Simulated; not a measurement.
# Magnetic order in a calculation of ZrMn₂

ZrMn₂ in the cubic space group Fd3̄m. Collinear spins, PBE. Red arrows stand for moments up, blue ones for moments down; the arrows' direction in space is only a way to draw them. Other atoms are drawn small. Thin lines mark a cell that repeats in the calculation.

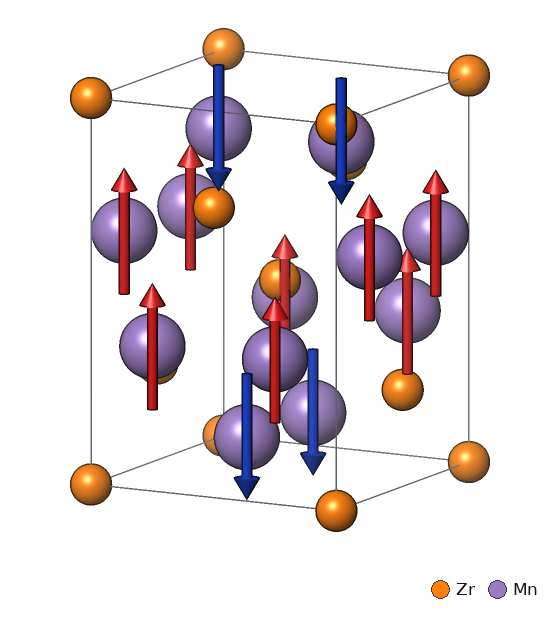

The Mn atoms carry 1.04 μB each, as the program attributes them to the atoms. Counted once each, as many moments point up as down, so the order is antiferromagnetic; the picture shows some atoms more than once. Seen from any one Mn atom, of the 6 Mn at 2.48 Å, 4 are parallel and 2 antiparallel; of the 12 Mn at 4.30 Å, 4 are parallel and 8 antiparallel; of the 12 Mn at 4.96 Å, 4 are parallel and 8 antiparallel. Whether this order is the lowest in energy takes runs of other orders to tell.

Run time: 81 s on 4 threads of Arm Neoverse V2, shared host (SCF, PBE, spin-polarised, ZrMn2, 12 atoms, k-mesh 12×6×12, cutoff 420 eV).
